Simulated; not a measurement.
# A low-energy model for SrMoO3 (Pm-3m): bands, U and J

Aim: U, U′ and J for the Mo t2g shell of SrMoO3 (Pm-3m).

Calculated with an electronic-structure code; non-magnetic LDA, then constrained RPA, plane waves, PAW.

Most raw output is cut from this account.

## Step 1: Starting point

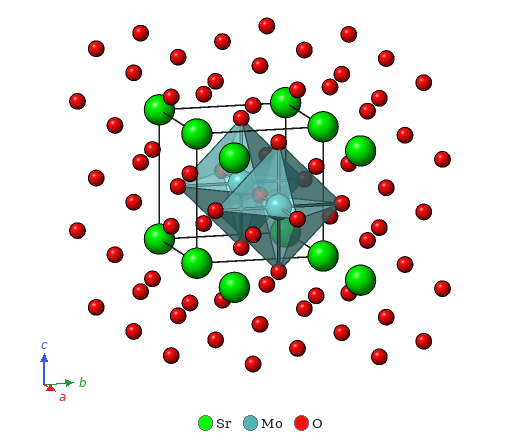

The starting structure, seen slightly off an axis (strontium green, molybdenum teal, oxygen red). 2×1×1 cells are drawn. Some periodic images of atoms are drawn too.

 The program's search for lower electronic states was switched off, so nothing shows that the state found is the lowest. The default PAW set here is soft_2. Its files were made with PBE.

## Step 2: LDA bands and orbital weights

This step: DFT, LDA, plane waves, PAW.

input.yaml

```yaml
crystal:
  lattice:
    - [0.0, -3.976, 0.0]
    - [0.0, 0.0, 3.976]
    - [-3.976, 0.0, 0.0]
  atoms:
    - { symbol: Sr, position: [0.0, 0.0, 0.0] }
    - { symbol: Mo, position: [0.5, 0.5, 0.5] }
    - { symbol: O, position: [0.5, 0.5, 0.0] }
    - { symbol: O, position: [0.5, 0.0, 0.5] }
    - { symbol: O, position: [0.0, 0.5, 0.5] }
kpoints:
  mp_grid: { grid: [6, 6, 6] }
  band_path:
    path:
      - [[0.0, 0.0, 0.0], [0.0, 0.5, 0.0], [0.5, 0.5, 0.0], [0.0, 0.0, 0.0], [0.5, 0.5, 0.5], [0.0, 0.5, 0.0]]
      - [[0.5, 0.5, 0.5], [0.5, 0.5, 0.0]]
    npoints: 10
hamiltonian:
  xc: lda
scf:
  occupations: { method: gaussian, width: 0.08 }
  n_extra_bands: 19
  max_iter: 150
  lower_state_search: "off"
output:
  eigenvalues: true
  fatbands: true
  write_density: true
  write_potential: true
  elf: true
  volumetric_format: npy
```

Started as:

```console
$ dft run input.yaml --threads 16 --pin off --max-ram 27648MiB --backend cpu --events-out ev --progress --plain --runs-dir out
```

The job ended after 1.7 s (16 threads of Arm Neoverse N1, shared host; peak memory 0.49 GiB; 18 s of CPU time).

Electronic bands along the path, in eV, zero at the Fermi level:

```
    point  band 18  band 19  band 20  band 21  band 22  band 23  band 24  band 25
        Γ    -4.04    -4.04    -4.04    -2.14    -2.14    -2.14     1.63     1.63
        X    -5.42    -4.32    -4.32    -1.94     0.55     0.55     1.65     3.64
        M    -5.06    -5.05    -3.60     0.58     0.58     1.33     2.79     4.31
        Γ    -4.04    -4.04    -4.04    -2.14    -2.14    -2.14     1.63     1.63
        R    -3.52    -3.52    -3.52     1.63     1.63     1.63     3.24     3.24
        X    -5.42    -4.32    -4.32    -1.94     0.55     0.55     1.65     3.64
jump to R    -3.52    -3.52    -3.52     1.63     1.63     1.63     3.24     3.24
        M    -5.06    -5.05    -3.60     0.58     0.58     1.33     2.79     4.31
```

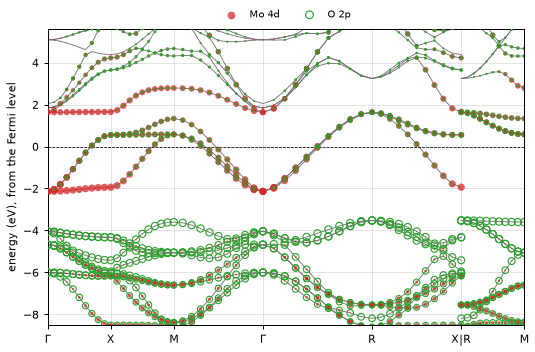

Electronic bands along the path; dots are coloured as in the legend, and their area grows with the weight.

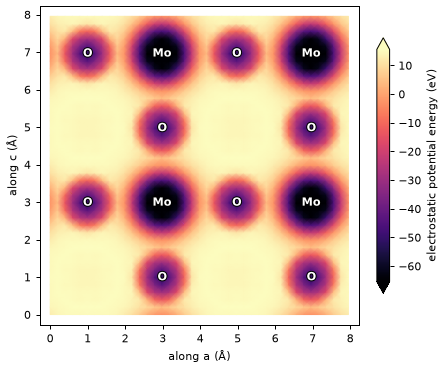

Electrostatic potential energy in the ac plane at fractional y = 0.500, with atoms of Mo and O within 0.2 Å of it. With pseudopotentials it is smooth inside the atoms' cores, unlike the true potential. The map starts off the cell's origin, so that atoms lie inside it.

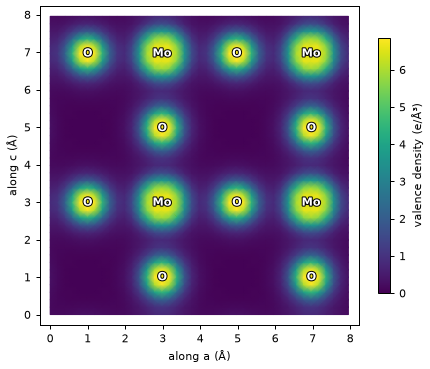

Valence density in the ac plane at fractional y = 0.500, with atoms of Mo and O within 0.2 Å of it. It is the smooth field of the valence electrons, not physical close to the nuclei. The map starts off the cell's origin, so that atoms lie inside it.

## Step 3: Constrained RPA: Mo t2g, bands v1 to c2, 6×6×6 mesh, medium accuracy

Constrained RPA screens the interaction with every transition except those inside the target bands, which a later many-body model would treat itself.

This step: constrained RPA on LDA, plane waves, PAW.

input.yaml, the sections that differ from step 2:

```yaml
kpoints:
  mp_grid: { grid: [6, 6, 6] }
output:
  crpa:
    kmesh: [6, 6, 6]
    target_bands: [v1, c2]
    projections: [{ species: Mo, l: d, shell: 4, orbitals: [dxz, dyz, dxy] }]
  local_orbitals:
    kmesh: [6, 6, 6]
    orbitals: [{ species: Mo, l: d, shell: 4, orbitals: [dxz, dyz, dxy] }]
    window: { bands: [v1, c2] }
    seedname: lo
# crystal, hamiltonian, scf: as in step 2
```

The job ended after 67 s (16 threads; peak memory 0.99 GiB; 15 min of CPU time).

This step gave:

```
U                                                 : 3.008 eV
U prime (inter-orbital)                           : 2.404 eV
J                                                 : 0.2897 eV
bare V                                            : 11.55 eV
bare J                                            : 0.4033 eV
stated bound on U                                 : 0.003608 eV
U over bare V                                     : 0.2604
electrons in the window                           : 2.000
head of the constrained inverse dielectric matrix : 0.2069
least eigenvalue of the projection's overlap      : 0.5937
target functions                                  : 3
bands in the sums                                 : 46
r.m.s. miss of the model bands                    : 0.003815 eV
width of the target bands                         : 3.775 eV
weight of the projected orbitals in the window    : 0.7203
```

On the Mo t2g shell, screening brings the on-site interaction from 11.6 eV down to U = 3.01 eV.

Kanamori averages over each shell's functions. Crpa shells, by row:

```
site  element  shell  orbitals  U (eV)  U' (eV)  J (eV)  bare V (eV)  bare V' (eV)  bare J (eV)  bound on U (eV)
   2       Mo     4D         3   3.008    2.404  0.2897        11.55         10.65       0.4033         0.003608
```

Density-density elements U_iijj, eV. U matrix, by row:

```
orbital  Mo2 dxz  Mo2 dyz  Mo2 dxy
Mo2 dxz    3.008    2.404    2.404
Mo2 dyz    2.404    3.008    2.404
Mo2 dxy    2.404    2.404    3.008
```

Exchange elements U_ijji, eV. J matrix, by row:

```
orbital  Mo2 dxz  Mo2 dyz  Mo2 dxy
Mo2 dxz        -     0.29     0.29
Mo2 dyz     0.29        -     0.29
Mo2 dxy     0.29     0.29        -
```

Projected local orbitals of the target window. The electronic bands at the labelled points (eV, zero at the Fermi level; # counts the bands kept):

```
    point     #1     #2     #3
        Γ  -2.14  -2.14  -2.14
        X  -1.94   0.55   0.55
        M   0.58   0.58   1.33
        Γ  -2.14  -2.14  -2.14
        R   1.63   1.63   1.63
        X  -1.94   0.55   0.55
jump to R   1.63   1.63   1.63
        M   0.58   0.58   1.33
```

The same for Kohn-Sham, solved directly:

```
point     #1     #2     #3
    Γ  -2.14  -2.14  -2.14
    X  -1.94   0.55   0.55
    M   0.58   0.58   1.33
    Γ  -2.14  -2.14  -2.14
    R   1.63   1.63   1.63
    X  -1.94   0.55   0.55
    R   1.63   1.63   1.63
    M   0.58   0.58   1.33
```

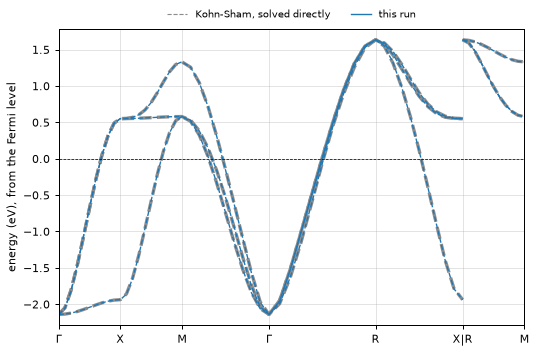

Electronic bands along the path; dashed: Kohn-Sham, solved directly.

Onsite levels, by row:

```
orbital  level less Fermi level (eV)
Mo2 dxz                       0.0946
Mo2 dyz                       0.0946
Mo2 dxy                       0.0946
```

Largest distinct elements between sites. Hoppings, by row:

```
   from       to     cell  distance (Å)   t (eV)
Mo2 dxy  Mo2 dxy    1 0 0         3.976  -0.4058
Mo2 dyz  Mo2 dyz   1 -1 0         5.623  -0.1032
Mo2 dyz  Mo2 dyz    0 0 1         3.976  -0.0443
Mo2 dxy  Mo2 dxy    0 0 2         7.952   0.0201
Mo2 dyz  Mo2 dyz   -1 2 0         8.891  -0.0141
Mo2 dyz  Mo2 dxy   0 -1 1         5.623   0.0113
Mo2 dyz  Mo2 dyz   -2 2 0         11.25   -0.008
Mo2 dxz  Mo2 dxz   -1 1 1         6.887  -0.0062
Mo2 dxz  Mo2 dyz  -1 -1 1         6.887  -0.0054
Mo2 dxy  Mo2 dxy   1 -1 0         5.623   0.0048
Mo2 dxy  Mo2 dxy   -2 1 0         8.891   0.0037
Mo2 dxz  Mo2 dxz   0 0 -3         11.93  -0.0029
```

## Step 4: Constrained RPA: Mo t2g + anion p, bands v10 to c2, 6×6×6 mesh, medium accuracy

input.yaml, the sections that differ from step 3:

```yaml
output:
  crpa:
    kmesh: [6, 6, 6]
    target_bands: [v10, c2]
    projections:
      - { species: Mo, l: d, shell: 4, orbitals: [dxz, dyz, dxy] }
      - { species: O, l: p, shell: 2 }
  local_orbitals:
    kmesh: [6, 6, 6]
    orbitals:
      - { species: Mo, l: d, shell: 4, orbitals: [dxz, dyz, dxy] }
      - { species: O, l: p, shell: 2 }
    window: { bands: [v10, c2] }
    seedname: lo
# crystal, kpoints, hamiltonian, scf: as in step 3
```

Run time: 6.8 min. Hardware: 16 threads; peak memory 1.2 GiB; 1.7 h of CPU time.

Numbers from this step:

```yaml
u: 4.981 eV
u_prime_inter_orbital: 4.100 eV
j: 0.4509 eV
bare_v: 14.34 eV
bare_j: 0.6061 eV
stated_bound_on_u: 0.006843 eV
u_over_bare_v: 0.3473
electrons_in_the_window: 20.00
head_of_the_constrained_inverse_dielectric_matrix: 0.2571
least_eigenvalue_of_the_projection_s_overlap: 0.5759
target_functions: 12
bands_in_the_sums: 46
r_m_s_miss_of_the_model_bands: 0.001755 eV
width_of_the_target_bands: 10.25 eV
weight_of_the_projected_orbitals_in_the_window: 0.9496
```

On the Mo t2g shell, screening brings the on-site interaction from 14.3 eV down to U = 4.98 eV.

Kanamori averages over each shell's functions. Crpa shells, by row:

```
site  element  shell  orbitals  U (eV)  U' (eV)  J (eV)  bare V (eV)  bare V' (eV)  bare J (eV)  bound on U (eV)
   2       Mo     4D         3   4.981      4.1  0.4509        14.34         13.17       0.6061         0.006843
   3        O     2P         3    6.04    4.681  0.6231        17.97         16.17       0.8189           0.0114
   4        O     2P         3    6.04    4.681  0.6231        17.97         16.17       0.8189           0.0114
   5        O     2P         3    6.04    4.681  0.6231        17.97         16.17       0.8189           0.0114
```

Projected local orbitals of the target window. Electronic bands along the path, in eV, zero at the Fermi level; # counts the bands kept:

```
    point     #7     #8     #9    #10    #11    #12
        Γ  -4.04  -4.04  -4.04  -2.14  -2.14  -2.14
        X  -5.42  -4.32  -4.32  -1.94   0.55   0.55
        M  -5.06  -5.05  -3.60   0.58   0.58   1.33
        Γ  -4.04  -4.04  -4.04  -2.14  -2.14  -2.14
        R  -3.52  -3.52  -3.52   1.63   1.63   1.63
        X  -5.42  -4.32  -4.32  -1.94   0.55   0.55
jump to R  -3.52  -3.52  -3.52   1.63   1.63   1.63
        M  -5.06  -5.05  -3.60   0.58   0.58   1.33
```

The same for Kohn-Sham, solved directly:

```
point     #7     #8     #9    #10    #11    #12
    Γ  -4.04  -4.04  -4.04  -2.14  -2.14  -2.14
    X  -5.42  -4.32  -4.32  -1.94   0.55   0.55
    M  -5.06  -5.05  -3.60   0.58   0.58   1.33
    Γ  -4.04  -4.04  -4.04  -2.14  -2.14  -2.14
    R  -3.52  -3.52  -3.52   1.63   1.63   1.63
    X  -5.42  -4.32  -4.32  -1.94   0.55   0.55
    R  -3.52  -3.52  -3.52   1.63   1.63   1.63
    M  -5.06  -5.05  -3.60   0.58   0.58   1.33
```

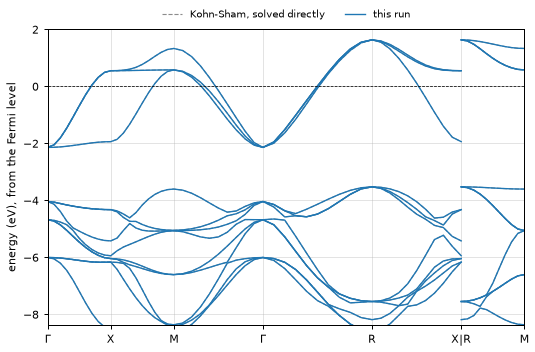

Electronic bands along the path; dashed: Kohn-Sham, solved directly.

Onsite levels, by row:

```
orbital  level less Fermi level (eV)
Mo2 dxz                       -1.778
Mo2 dyz                       -1.778
Mo2 dxy                       -1.778
  O3 pz                       -4.745
  O3 px                       -6.859
  O3 py                       -4.745
  O4 pz                       -6.859
  O4 px                       -4.745
  O4 py                       -4.745
  O5 pz                       -4.745
  O5 px                       -4.745
  O5 py                       -6.859
```

Largest distinct elements between sites. Hoppings, by row:

```
   from       to    cell  distance (Å)   t (eV)
Mo2 dxy    O3 py   0 0 0         1.988   -1.552
  O3 px    O3 px  0 0 -1         3.976   0.8607
  O5 px    O5 px  -1 0 0         3.976  -0.2638
  O3 px    O5 px   1 0 0         2.811   0.1843
  O5 pz    O4 py  -1 0 0         2.811  -0.1711
  O4 px    O5 px   1 0 0         2.811  -0.0708
  O3 pz    O3 pz  1 -1 0         5.623   0.0607
  O3 px    O3 px  0 0 -2         7.952   0.0538
Mo2 dxy  Mo2 dxy  0 0 -1         3.976  -0.0534
  O5 py    O3 px   0 0 0         2.811   0.0519
  O4 px    O4 py  -1 0 1         5.623  -0.0514
  O5 px    O5 px  0 0 -1         3.976   0.0445
```

## Step 5: The windows together

Times are wall times on 16 threads of Arm Neoverse N1, shared host, good to a factor of about two.

```
          target   bands  functions  width (eV)  bare V (eV)  U (eV)  U′ (eV)  J (eV)   U/V     time
          Mo t2g   v1–c2          3        3.77        11.55    3.01     2.40    0.29  0.26     67 s
Mo t2g + anion p  v10–c2         12       10.25        14.34    4.98     4.10    0.45  0.35  6.8 min
```

## Step 6: Beside a published calculation

Published values for Mo t2g (constrained RPA on LDA, LAPW basis, projected t2g orbitals; Vaugier, Jiang, Biermann, Phys. Rev. B 86, 165105 (2012), Table III, arXiv:1206.3533):

```
quantity  here (eV)  published (eV)  difference (%)
       U       3.01               3              +0
       J       0.29            0.31              −7
  bare V      11.55            11.6              +0
```

## Step 7: Results

| Property | Result |
| --- | --- |
| Mo t2g | U 3.01 eV, U′ 2.40 eV, J 0.29 eV, bare V 11.6 eV |
| Mo t2g + anion p | U 4.98 eV, U′ 4.10 eV, J 0.45 eV, bare V 14.3 eV |
| method | constrained RPA on non-magnetic LDA, 6×6×6 mesh, static; search for lower states off |

**Reading.** For Mo t2g, screening cuts the on-site interaction from 11.55 eV to 3.01 eV (26 %), while J goes only from 0.40 eV to 0.29 eV: the monopole is screened far more than the multipoles. U − 2J differs from U′ by +0.03 eV, so the Kanamori relation holds well. U is 0.80 times the width of the target bands. With the window Mo t2g + anion p U becomes 4.98 eV and the bare V 14.34 eV, so U/V goes from 0.26 to 0.35. The published U of 3 eV, itself a calculation in another basis and with its own orbitals, lies −0.01 eV from this one. The parent state is non-magnetic and the interaction static (zero frequency); U depends on the window and the orbitals, so it belongs to this model alone. The bands cross the Fermi level under this constraint, which need not be the crystal's state: magnetic order, correlation or a lattice distortion may open a gap. A window that holds the anion p bands defines a model with explicit ligands; its U belongs to that model and is not the U of DFT+U.

[Paths, hosts, dates, memory and timing lines, banners, echoed tables and standing remarks are left out of the program output.]

[Logs are printed without paths, hosts, clocks, repeated set-up lines and the standing remarks that a program may print on its own settings, such as how far it seeks lower states.]

[Runs of the session that timed out or met a known fault of the program may be left out.]

[Hosts, paths, dates, database ids (printed as entryN), source tags and the programs' standing remarks are cut or masked in the printed files.]
